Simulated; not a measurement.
# Relaxation around Al on the As site in AlAs

Al on the As site in AlAs, a crystal with space group F4̄3m: charge state −1, in a supercell of 54 atoms whose total spin moment was set to 1 μB. The atoms were relaxed with r²SCAN.

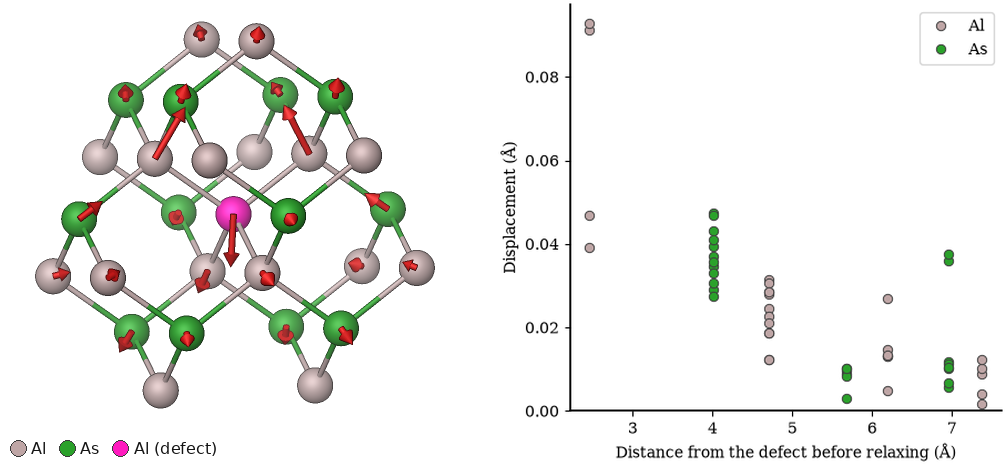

Left: the surroundings of the defect before relaxing, with arrows 16 times as long as the displacements. Right: how far each other atom moves.

The nearest neighbours of the Al atom are four Al. Their distance from it grows from 2.46 to 2.48 Å on average. They don't all do so alike: afterwards they lie between 2.44 and 2.52 Å away. Most of their motion is sideways. The largest displacement of another atom is 0.09 Å; beyond 6.0 Å, half the shortest distance between a defect and its periodic image, no atom moves by more than 0.04 Å.

Measured cost: 37 min on 4 threads of Arm Neoverse V2, shared host (relaxation of atoms, r2SCAN, spin-polarised, Al14As13, 54 atoms, charge -1, k-mesh 2×2×2, cutoff 500 eV).
